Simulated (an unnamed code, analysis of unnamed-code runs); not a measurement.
# The self-interstitial N_i (4-fold void) in GaN (F-43m) at charge −2

Aim: the structure, spin and electronic states of N_i (4-fold void) in GaN (F-43m) with charge −2. The model is a cell of 54 host atoms with 1 N put in.

Calculated with the unnamed code; plane-wave PAW DFT, PBE; relaxation and single points of a defect supercell at fixed charge in a uniform background.

## 1. The structure

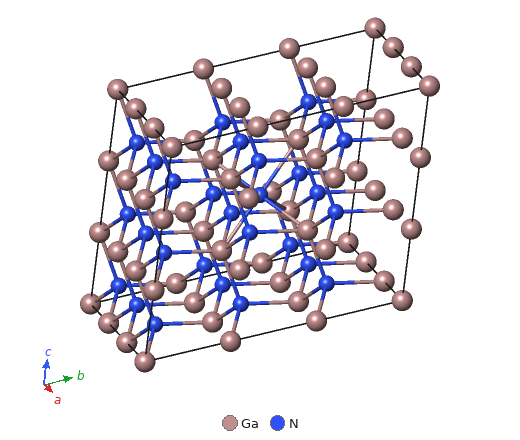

The starting structure, seen slightly off an axis (gallium pink, nitrogen blue). Bonds to atoms that aren't drawn are left out. Some periodic images of atoms are drawn too.

The cell holds 55 atoms: 27 Ga and 28 N. Its edges and angles: a = 9.650 Å, b = 9.650 Å, c = 9.650 Å, α = 60.0°, β = 60.0°, γ = 60.0°. It derives from GaN (space group F-43m). Nearest the centre at fractional (0.167, 0.833, 0.833): N55 at 0.00 Å, N18 at 1.97 Å, N36 at 1.97 Å, N6 at 1.97 Å, N14 at 1.97 Å, Ga35 at 2.27 Å, Ga23 at 2.27 Å, Ga13 at 2.27 Å. The cell carries charge −2.

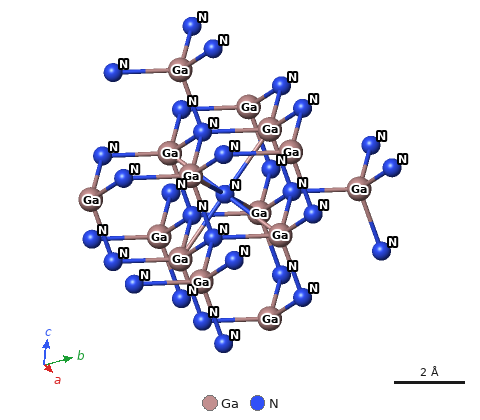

The atoms within 5 Å of the centre.

Coordinates:

```xyz
55
Lattice="0.0000 6.8233 6.8233 6.8233 0.0000 6.8233 6.8233 6.8233 0.0000" Properties=species:S:1:pos:R:3 pbc="T T T"
Ga    0.0000    0.0000    0.0000
N     1.1372    1.1372    1.1372
Ga    2.2744    2.2744    0.0000
N     3.4116    3.4116    1.1372
Ga    4.5488    4.5488    0.0000
N     5.6861    5.6861    1.1372
Ga    2.2744    0.0000    2.2744
N     3.4116    1.1372    3.4116
Ga    4.5488    2.2744    2.2744
N     5.6861    3.4116    3.4116
Ga    6.8233    4.5488    2.2744
N     7.9605    5.6861    3.4116
Ga    4.5488    0.0000    4.5488
N     5.6861    1.1372    5.6861
Ga    6.8233    2.2744    4.5488
N     7.9605    3.4116    5.6861
Ga    9.0977    4.5488    4.5488
N    10.2349    5.6861    5.6861
Ga    0.0000    2.2744    2.2744
N     1.1372    3.4116    3.4116
Ga    2.2744    4.5488    2.2744
N     3.4116    5.6861    3.4116
Ga    4.5488    6.8233    2.2744
N     5.6861    7.9605    3.4116
Ga    2.2744    2.2744    4.5488
N     3.4116    3.4116    5.6861
Ga    4.5488    4.5488    4.5488
N     5.6861    5.6861    5.6861
Ga    6.8233    6.8233    4.5488
N     7.9605    7.9605    5.6861
Ga    4.5488    2.2744    6.8233
N     5.6861    3.4116    7.9605
Ga    6.8233    4.5488    6.8233
N     7.9605    5.6861    7.9605
Ga    9.0977    6.8233    6.8233
N    10.2349    7.9605    7.9605
Ga    0.0000    4.5488    4.5488
N     1.1372    5.6861    5.6861
Ga    2.2744    6.8233    4.5488
N     3.4116    7.9605    5.6861
Ga    4.5488    9.0977    4.5488
N     5.6861   10.2349    5.6861
Ga    2.2744    4.5488    6.8233
N     3.4116    5.6861    7.9605
Ga    4.5488    6.8233    6.8233
N     5.6861    7.9605    7.9605
Ga    6.8233    9.0977    6.8233
N     7.9605   10.2349    7.9605
Ga    4.5488    4.5488    9.0977
N     5.6861    5.6861   10.2349
Ga    6.8233    6.8233    9.0977
N     7.9605    7.9605   10.2349
Ga    9.0977    9.0977    9.0977
N    10.2349   10.2349   10.2349
N    11.3721    6.8233    6.8233
```

Known beforehand: the electronic dielectric constant, 6.00, and the static one, 10.56, computed on the host (DFPT, PBEsol, on the r2SCAN cell), and a cell off the functional's own equilibrium shifts the ionic part.

The cell's shortest repeat is 9.6 Å.

The run is spin-polarised, with the moment locked to 1 μB.

## 2. Relaxing the atoms, PBE

Each atom starts 0.05 Å or so off its site in a random direction: a symmetric start keeps its symmetry, and would miss off-centre moves and Jahn–Teller distortions. Forces are taken at the zone centre alone. The cell holds 2 electrons more than the neutral one, with a uniform background that keeps it neutral on the whole. The electron count is odd, so at least one spin is unpaired; this run locks the moment at 1 μB.

qm2_M1.relax_smeared/input.yaml reads:

```yaml
crystal:
  lattice:
    - [0.0, 2.27442012, 2.27442012]
    - [2.27442012, 0.0, 2.27442012]
    - [2.27442012, 2.27442012, 0.0]
  atoms:
    - { symbol: Ga, position: [0.0, 0.0, 0.0] }
    - { symbol: "N", position: [0.25, 0.25, 0.25] }
  supercell: [3, 3, 3]
  defects:
    - { interstitial: { symbol: "N", position: [0.166667, 0.833333, 0.833333] } }
total_charge: -2
basis:
  ecutwfc: 420
  xc_grid: 2
hamiltonian:
  xc: pbe
  pseudopotentials: { kind: paw, paw: { folder: soft_1 } }
kpoints:
  mp_grid: { grid: [1, 1, 1] }
magnetization:
  spin_polarized: true
  initial_magnetization: 1
  spin_locking: { lock_magnetization: hard }
scf:
  occupations: { method: fermi_dirac, width: 0.01 }
  max_iter: 80
output:
  forces: true
  charged_corrections: { epsilon: 6.0, static_epsilon: 10.56 }
relax:
  f_tol: 0.01
  max_steps: 80
  random_displacement: { amplitude: 0.05, seed: 8178 }
checkpoint:
  write: "../qm2_M1.relax_smeared.run"
  compress: false
  write_wavefunctions: true
  write_every: 100000
```

Launch:

```sh
$ dft run input.yaml --threads 4 --pin off --max-ram 11304MiB --backend cpu --events-out ev --progress --plain --runs-dir out
```

Numbers of over 12 decimals in the logs are rounded to 6 here.

Output:

```text
[... repeated set-up lines and file paths are left out, and long positions are rounded to six places ...]
Engine: dft, aarch64-unknown-linux-gnu
Pseudopotentials: kind: paw
Pseudopotential: Ga, paw, valence charge 13, recommended cutoff 420 eV (normal), soft_1/Ga.paw
Pseudopotential: N, paw, valence charge 5, recommended cutoff 420 eV (normal), soft_1/N.paw
Functional definition: PBE
  parameter kappa = 0.804
  parameter beta = 0.066725
  exchange = pbe_x(kappa = kappa, mu = beta*pi^2/3)
  correlation = pbe_c(beta = beta)
Crystal: 55 atoms, lattice volume = 635.339 Å³
Basis set: ecut = 420 eV, 12387 PW (Γ), exchange–correlation on 144×144×144 points (8 copies of the dense FFT grid, shifted against one another)
Bands: 302, of which v1, the nominal top of the filled ones, is band 247 counted from 1 (246 counted from 0)
Symmetry: 1 space group operations
k-points: 1
Non-local potential: Ga, projectors of the file, l = 0: 2, l = 1: 2, l = 2: 3, l = 3: 1
Non-local potential: N, projectors of the file, l = 0: 2, l = 1: 2, l = 2: 1
PAW form: soft (Blöchl's): semilocal exchange-correlation on the pseudo side does not see the compensation charge
PAW one-centre angular grid: Ga, 590 points (default); XC on 64 Gauss nodes
PAW one-centre angular grid: N, 110 points (default); XC on 64 Gauss nodes
Initial density: superposition of atomic densities (chi_scale 0.1, normalization cell, long waves kept (reshape's long-wave potential 0.22 eV rms))
Starting moments: Σ|m| = 1 μB on 55 of 55 sites
Initial wavefunctions: pseudopotential atomic-orbital guess
Functional: x = pbe(κ = 0.804, μ = 0.219515), c = pbe(β = 0.066725)
SCF iter   1: F=—  HF=-112894.801730 eV  |F-HF|=—  |Δ(HF+E_count)|=         —  Δρ=5.45e-2 (↑5.16e-2 ↓5.45e-2)  dr2=7.41e1  dr2_m=2.71e-1  M=1.000 μB ∫|m|=1.047 μB  β_m=0.30  ethr=3.10e-3  ⟨swp⟩=6.0  Hψ=2002  notcnv=0  defer=2
preconditioner: auto → Resta (q_TF=auto, 2.615 Å⁻¹)  ε∞=5.1  [insulator: Δε(μ)=0.114 eV  Ē_g=16.135 eV  σ=0.010 eV  W_gap=0.99  n_scr=180 (ndim 8)  ℏωp=32.7 eV  f_vac=0.000  D(μ)=0.67/eV (n_scr^D=0)  ε∞_Penn≈5.1]
spin=Collinear: Resta preconditioning applied to the charge; magnetization (m = ρ↑ − ρ↓) channel mixes plain (no charge-response kernel on spin).
SCF iter   2: F=—  HF=-112880.949890 eV  |F-HF|=—  |Δ(HF+E_count)|=    1.39e1  Δρ=3.21e-2 (↑3.10e-2 ↓3.21e-2)  dr2=2.13e1  dr2_m=1.92e-1  M=1.000 μB ∫|m|=1.054 μB  β_m=0.46  ethr=3.10e-3  ⟨swp⟩=2.0  Hψ=860  notcnv=0  defer=87
SCF iter   3: F=—  HF=-112876.859605 eV  |F-HF|=—  |Δ(HF+E_count)|=    4.09e0  Δρ=1.28e-2 (↑1.28e-2 ↓1.25e-2)  dr2=2.50e0  dr2_m=5.80e-2  M=1.000 μB ∫|m|=1.269 μB  β_m=0.58  ethr=3.10e-3  ⟨swp⟩=2.5  Hψ=880  notcnv=0  defer=86
SCF iter   4: F=—  HF=-112876.807626 eV  |F-HF|=—  |Δ(HF+E_count)|=   5.20e-2  Δρ=8.45e-3 (↑6.20e-3 ↓8.45e-3)  dr2=9.58e-1  dr2_m=6.74e-2  M=1.000 μB ∫|m|=1.548 μB  β_m=0.57  ethr=5.07e-4  ⟨swp⟩=3.0  Hψ=1054  notcnv=0  defer=86
SCF iter   5: F=—  HF=-112876.821182 eV  |F-HF|=—  |Δ(HF+E_count)|=   1.36e-2  Δρ=6.57e-3 (↑6.11e-3 ↓6.57e-3)  dr2=3.00e-1  dr2_m=1.14e-1  M=1.000 μB ∫|m|=1.986 μB  β_m=0.79  ethr=1.94e-4  ⟨swp⟩=2.5  Hψ=1209  notcnv=0  defer=93
SCF iter   6: F=—  HF=-112876.891887 eV  |F-HF|=—  |Δ(HF+E_count)|=   7.07e-2  Δρ=1.91e-3 (↑1.87e-3 ↓1.91e-3)  dr2=5.72e-2  dr2_m=7.61e-3  M=1.000 μB ∫|m|=1.972 μB  β_m=0.81  ethr=6.08e-5  ⟨swp⟩=3.5  Hψ=1040  notcnv=0  defer=93
SCF iter   7: F=—  HF=-112876.907304 eV  |F-HF|=—  |Δ(HF+E_count)|=   1.54e-2  Δρ=8.61e-4 (↑8.49e-4 ↓8.61e-4)  dr2=1.37e-2  dr2_m=2.89e-4  M=1.000 μB ∫|m|=2.055 μB  β_m=0.72  ethr=1.16e-5  ⟨swp⟩=3.5  Hψ=1040  notcnv=0  defer=93
SCF iter   8: F=—  HF=-112876.904847 eV  |F-HF|=—  |Δ(HF+E_count)|=   2.46e-3  Δρ=7.17e-4 (↑4.22e-4 ↓7.17e-4)  dr2=3.41e-3  dr2_m=5.67e-4  M=1.000 μB ∫|m|=2.053 μB  β_m=0.75  ethr=2.77e-6  ⟨swp⟩=2.5  Hψ=1117  notcnv=0  defer=95
SCF iter   9: F=—  HF=-112876.904856 eV  |F-HF|=—  |Δ(HF+E_count)|=   8.48e-6  Δρ=2.01e-4 (↑1.12e-4 ↓2.01e-4)  dr2=2.70e-4  dr2_m=4.87e-5  M=1.000 μB ∫|m|=2.049 μB  β_m=0.86  ethr=6.91e-7  ⟨swp⟩=2.0  Hψ=1094  notcnv=0  defer=96
SCF iter  10: F=—  HF=-112876.905448 eV  |F-HF|=—  |Δ(HF+E_count)|=   5.92e-4  Δρ=1.04e-4 (↑7.77e-5 ↓1.04e-4)  dr2=7.68e-5  dr2_m=3.18e-5  M=1.000 μB ∫|m|=2.050 μB  β_m=0.93  ethr=5.48e-8  ⟨swp⟩=2.0  Hψ=995  notcnv=0  defer=96
SCF iter  11: F=—  HF=-112876.905497 eV  |F-HF|=—  |Δ(HF+E_count)|=   4.89e-5  Δρ=8.41e-5 (↑8.41e-5 ↓6.14e-5)  dr2=4.15e-5  dr2_m=2.08e-5  M=1.000 μB ∫|m|=2.050 μB  β_m=0.96  ethr=1.56e-8  ⟨swp⟩=2.5  Hψ=996  notcnv=0  defer=96
SCF iter  12: F=—  HF=-112876.905530 eV  |F-HF|=—  |Δ(HF+E_count)|=   3.30e-5  Δρ=7.78e-5 (↑7.78e-5 ↓3.33e-5)  dr2=1.73e-5  dr2_m=1.43e-5  M=1.000 μB ∫|m|=2.050 μB  β_m=0.98  ethr=8.42e-9  ⟨swp⟩=3.0  Hψ=997  notcnv=0  defer=96
SCF iter  13: F=—  HF=-112876.905577 eV  |F-HF|=—  |Δ(HF+E_count)|=   4.72e-5  Δρ=4.00e-5 (↑4.00e-5 ↓2.05e-5)  dr2=1.43e-5  dr2_m=2.24e-6  M=1.000 μB ∫|m|=2.051 μB  β_m=0.98  ethr=3.50e-9  ⟨swp⟩=3.0  Hψ=1167  notcnv=0  defer=96
SCF iter  14: F=—  HF=-112876.905585 eV  |F-HF|=—  |Δ(HF+E_count)|=   7.73e-6  Δρ=1.62e-5 (↑1.62e-5 ↓1.48e-5)  dr2=6.39e-6  dr2_m=4.38e-8  M=1.000 μB ∫|m|=2.052 μB  β_m=0.85  ethr=2.90e-9  ⟨swp⟩=3.0  Hψ=1161  notcnv=0  defer=96
SCF iter  15: F=-112876.905583 eV  HF=-112876.905584 eV  |F-HF|=9.17e-7  |Δ(HF+E_count)|=   8.21e-7  Δρ=6.74e-6 (↑6.59e-6 ↓6.74e-6)  dr2=9.64e-7  dr2_m=2.88e-8  M=1.000 μB ∫|m|=2.052 μB  ethr=5.07e-10  ⟨swp⟩=2.0  Hψ=2053  notcnv=0
SCF 1 converged in 15 iterations: F = -112876.905583 eV  dr2 = 9.64e-7
  greatest PAW one-centre occupation: 0.996 electrons in one spin orbital (limit 2), on the Ga atom at site 34 (counted from 0), in its partial waves of l = 2
relax step   1: F+E_penalty+E_count = -112876.90558311 eV  Δ(F+E_penalty+E_count) = +0.000e0 eV  max|allowed force component| = 2.063e0 eV/Å  Δτ_max = 0.0000 Å  (15 SCF iters, dr2 threshold 2.50e-6 eV, accepted)
[... the SCF cycles and remarks between the steps are left out from here to the last step ...]
relax step   2: F+E_penalty+E_count = -112878.73731385 eV  Δ(F+E_penalty+E_count) = -1.832e0 eV  max|allowed force component| = 2.797e0 eV/Å  Δτ_max = 0.1175 Å  (8 SCF iters, dr2 threshold 1.00e-4 eV, accepted)
relax step   3: F+E_penalty+E_count = -112880.01121595 eV  Δ(F+E_penalty+E_count) = -1.274e0 eV  max|allowed force component| = 2.379e0 eV/Å  Δτ_max = 0.1966 Å  (11 SCF iters, dr2 threshold 1.00e-4 eV, accepted)
[...]
relax step  24: F+E_penalty+E_count = -112883.43121866 eV  Δ(F+E_penalty+E_count) = -1.346e-6 eV  max|allowed force component| = 1.017e-1 eV/Å  Δτ_max = 0.0000 Å  (11 SCF iters, accepted)
relax step  25: F+E_penalty+E_count = -112883.43116899 eV  Δ(F+E_penalty+E_count) = +4.967e-5 eV  max|allowed force component| = 2.885e-1 eV/Å  Δτ_max = 0.0749 Å  (9 SCF iters, dr2 threshold 3.05e-6 eV, rejected (line search))
relax step  26: F+E_penalty+E_count = -112883.43432485 eV  Δ(F+E_penalty+E_count) = -3.106e-3 eV  max|allowed force component| = 1.449e-1 eV/Å  Δτ_max = 0.0368 Å  (10 SCF iters, accepted)
relax step  27: F+E_penalty+E_count = -112883.43553812 eV  Δ(F+E_penalty+E_count) = -1.213e-3 eV  max|allowed force component| = 5.697e-2 eV/Å  Δτ_max = 0.0319 Å  (5 SCF iters, dr2 threshold 2.10e-5 eV, accepted)
relax step  28: F+E_penalty+E_count = -112883.43459506 eV  Δ(F+E_penalty+E_count) = +9.431e-4 eV  max|allowed force component| = 6.754e-2 eV/Å  Δτ_max = 0.0142 Å  (6 SCF iters, dr2 threshold 5.02e-7 eV, rejected (line search))
SCF iter   1: F=—  HF=-112883.435943 eV  |F-HF|=—  |Δ(HF+E_count)|=         —  Δρ=4.86e-4 (↑4.44e-4 ↓4.86e-4)  dr2=1.78e-3  dr2_m=4.08e-5  M=1.000 μB ∫|m|=1.102 μB  β_m=0.30  ethr=3.81e-6  ⟨swp⟩=5.0  Hψ=1694  notcnv=0  defer=92
SCF iter   2: F=—  HF=-112883.435774 eV  |F-HF|=—  |Δ(HF+E_count)|=   1.69e-4  Δρ=3.42e-4 (↑3.13e-4 ↓3.42e-4)  dr2=9.08e-4  dr2_m=2.20e-5  M=1.000 μB ∫|m|=1.102 μB  β_m=0.65  ethr=3.62e-7  ⟨swp⟩=1.0  Hψ=696  notcnv=0  defer=92
SCF iter   3: F=—  HF=-112883.435694 eV  |F-HF|=—  |Δ(HF+E_count)|=   7.92e-5  Δρ=5.18e-5 (↑4.19e-5 ↓5.18e-5)  dr2=4.40e-5  dr2_m=1.15e-6  M=1.000 μB ∫|m|=1.102 μB  β_m=0.65  ethr=1.84e-7  ⟨swp⟩=2.0  Hψ=1009  notcnv=0  defer=92
SCF iter   4: F=—  HF=-112883.436117 eV  |F-HF|=—  |Δ(HF+E_count)|=   4.22e-4  Δρ=2.48e-5 (↑1.84e-5 ↓2.48e-5)  dr2=9.75e-6  dr2_m=2.72e-7  M=1.000 μB ∫|m|=1.102 μB  β_m=0.75  ethr=8.92e-9  ⟨swp⟩=2.0  Hψ=1000  notcnv=0  defer=92
SCF iter   5: F=—  HF=-112883.436117 eV  |F-HF|=—  |Δ(HF+E_count)|=   1.24e-7  Δρ=2.33e-5 (↑1.09e-5 ↓2.33e-5)  dr2=6.43e-6  dr2_m=4.29e-7  M=1.000 μB ∫|m|=1.102 μB  β_m=0.60  ethr=1.98e-9  ⟨swp⟩=2.0  Hψ=1000  notcnv=0  defer=92
SCF iter   6: F=—  HF=-112883.436116 eV  |F-HF|=—  |Δ(HF+E_count)|=   9.20e-7  Δρ=2.85e-6 (↑2.43e-6 ↓2.85e-6)  dr2=1.39e-7  dr2_m=3.85e-9  M=1.000 μB ∫|m|=1.102 μB  β_m=0.72  ethr=1.30e-9  ⟨swp⟩=2.0  Hψ=1000  notcnv=0  defer=92
SCF iter   7: F=-112883.436116 eV  HF=-112883.436116 eV  |F-HF|=9.87e-9  |Δ(HF+E_count)|=   6.98e-8  Δρ=1.28e-6 (↑9.85e-7 ↓1.28e-6)  dr2=2.48e-8  dr2_m=9.42e-10  M=1.000 μB ∫|m|=1.102 μB  ethr=2.03e-11  ⟨swp⟩=3.0  Hψ=1598  notcnv=0
SCF 29 converged in 7 iterations: F = -112883.436116 eV  dr2 = 2.48e-8
relax step  29: F+E_penalty+E_count = -112883.43611611 eV  Δ(F+E_penalty+E_count) = -5.780e-4 eV  max|allowed force component| = 6.352e-3 eV/Å  Δτ_max = 0.0061 Å  (7 SCF iters, accepted)
NSCF: frozen V_eff on 1 k-points
the band table was solved once a step of the walk had ended and its energy, with any forces and stress, was formed, with the checks that follow a solve (2226 applications of the Hamiltonian). They found nothing against the state; [...]
SCF converged after 7 iterations
Stability checked in part: among states of this total moment the steps that led to this state did not find it unstable. No probe was made; neither looks for a lower state of another moment (fixed_total_moment; see scf.lower_state_search)
Magnetization: 1.0000 μB (247.0000 up, 246.0000 down)
Absolute magnetization: 1.1005 μB (∫|ρ↑−ρ↓|, with the PAW one-centre terms)
Spin contamination: 0.0033 ħ² per cell (⟨S²⟩ above its minimum at these occupations)
Per-site moments (μB) at R_I (Å): [(-8.379813082685079e-5, 0.811109), (0.000778317, 0.811230), (-0.000114906, 0.811068), [... 52 left out ...]
Free energy (F): -112883.436116 eV
Harris-Foulkes:  -112883.436116 eV  (|F-HF|=9.87e-9)
Internal energy: -112883.436065 eV  (E = F + TS)
E sigma→0 (E₀):  -112883.436090 eV
Entropy (-TS):   -0.000052 eV (-0.001 meV/atom)
Fermi energy:    11.079065 (↑ 12.111345, ↓ 11.077238) eV
--- Per-component energies (eV) ---
  E_band       = -230.096735
  E_kinetic    = 6678.378573
  E_local      = -38908.033047  (includes V_loc(G=0)·N_el)
  E_nonlocal   = -1437.350081
  E_hartree    = 24434.308172
  E_xc         = -3382.870021
  E_vxc        = -3637.427730  (∫ρ·V_xc dr)
  E_paw        = -57493.015268  (= ΣΔE_a)
  E_vpaw       = -11794.302943  (= ΣTr[D̂ρ^β])
  E_aug_tail   = 0.020925  (compensation charges beyond the density's cutoff)
  E_ewald      = -42774.875319
  E_smearing   = -0.000052  (= −TS)
  E_closure    = 0.000000  (closes the sum)
  E_deformation_potential = -35.323977  (in the stress; not in F)
  Σ components = -112883.436116   (vs F -112883.436116, Δ=0.00e0)
--- Forces (eV/Å), atoms counted from 1 ---
  atom   1  Ga    -0.00332130    -0.00313595    -0.00063146
  atom   2  N     -0.00086870    -0.00304493    -0.00189877
  [... 2 atoms left out ...]
  atom   5  Ga     0.00001098     0.00119027    -0.00368573
  atom   6  N      0.00335585     0.00237214     0.00588614
  [... 6 atoms left out ...]
  atom  13  Ga     0.00017610    -0.00075026     0.00253308
  atom  14  N     -0.00122325     0.00404107    -0.00102430
  [... 3 atoms left out ...]
  atom  18  N     -0.00127786     0.00635207     0.00168681
  [... 4 atoms left out ...]
  atom  23  Ga     0.00297228    -0.00114632    -0.00039450
  [... 7 atoms left out ...]
  atom  31  Ga     0.00050301    -0.00045486     0.00097869
  [... 3 atoms left out ...]
  atom  35  Ga     0.00427942     0.00073273    -0.00122208
  atom  36  N     -0.00339382     0.00034207     0.00011303
  [... 18 atoms left out ...]
  atom  55  N     -0.00329403    -0.00200965     0.00261398
  max |Σ_I F_I| component: 7.92e-5 eV/Å
--- Charged-cell corrections in eV (Makov–Payne, q = -2.000 e, ε = 10.560) ---
  F (periodic)     = -112883.436116  (uncorrected; the corrections below are reported, never added to it)
  E_corr1          = +0.916267  (monopole, q²α_M/2εL)
  F Makov-Payne    = -112882.519849  (F + E_corr1; no measured alignment; for a localised charge, not one spread in a band: unchecked)
  no potential alignment in this run, which stands beside a crystal: run the host's input off dft write-host-input, and read the two finished runs by dft place-levels (neither reads a slab, a wire or a sheet, whose cell leaves a vacuum)
--- Band table (eV) ---
  k-point 0 ↑: bands = ["-9.5647", "-6.2970", "-5.7591", "-5.6997", [... 294 left out ...] "18.2054", "19.1291", "19.3130", "19.3315"]
  k-point 0 ↓: bands = ["-9.1589", "-6.2919", "-5.7599", "-5.6895", [... 294 left out ...] "18.2544", "19.1336", "19.3175", "19.3448"]
--- Relaxed structure (29 steps of the walk, 23 accepted, 0 SCFs on fresh bases) ---
  F+E_penalty+E_count = -112883.43611611 eV   max|allowed force component| = 6.352e-3 eV/Å
  atoms:
    - { symbol: Ga, position: [0.001222, 0.003429, 0.004117] }
    - { symbol: N, position: [0.085017, 0.084276, 0.089292] }
    [... 2 atoms left out ...]
    - { symbol: Ga, position: [-0.007713, 0.031980, 0.668194] }
    - { symbol: N, position: [0.086876, 0.093676, 0.754773] }
    [... 6 atoms left out ...]
    - { symbol: Ga, position: [-0.019922, 0.668544, 0.031588] }
    - { symbol: N, position: [0.081868, 0.753575, 0.090283] }
    [... 3 atoms left out ...]
    - { symbol: N, position: [0.133389, 0.703378, 0.702144] }
    [... 4 atoms left out ...]
    - { symbol: Ga, position: [0.335580, 0.002265, 0.667430] }
    [... 7 atoms left out ...]
    - { symbol: Ga, position: [0.331543, 0.669208, -0.000967] }
    [... 3 atoms left out ...]
    - { symbol: Ga, position: [0.365288, 0.658946, 0.646223] }
    - { symbol: N, position: [0.416419, 0.751827, 0.748035] }
    [... 18 atoms left out ...]
    - { symbol: N, position: [0.036462, 0.800126, 0.799819] }
```

Wall time 6.5 min (4 threads of Arm Neoverse V1, shared host); peak memory 1.5 GiB.

(Continued in part 2 of 2.)

[Logs are printed without paths, hosts, clocks, repeated set-up lines and the standing remarks that a program may print on its own settings, such as how far it seeks lower states.]

[Hosts, paths, dates, database ids (printed as entryN), source tags and the programs' standing remarks are cut or masked in the printed files.]

[A defect's name tells the site on which it was built; relaxed atoms can leave that site.]

[For some hosts the program warned that the k-mesh of the response run may be too coarse for force constants and the static dielectric constant; such warnings are not shown here.]
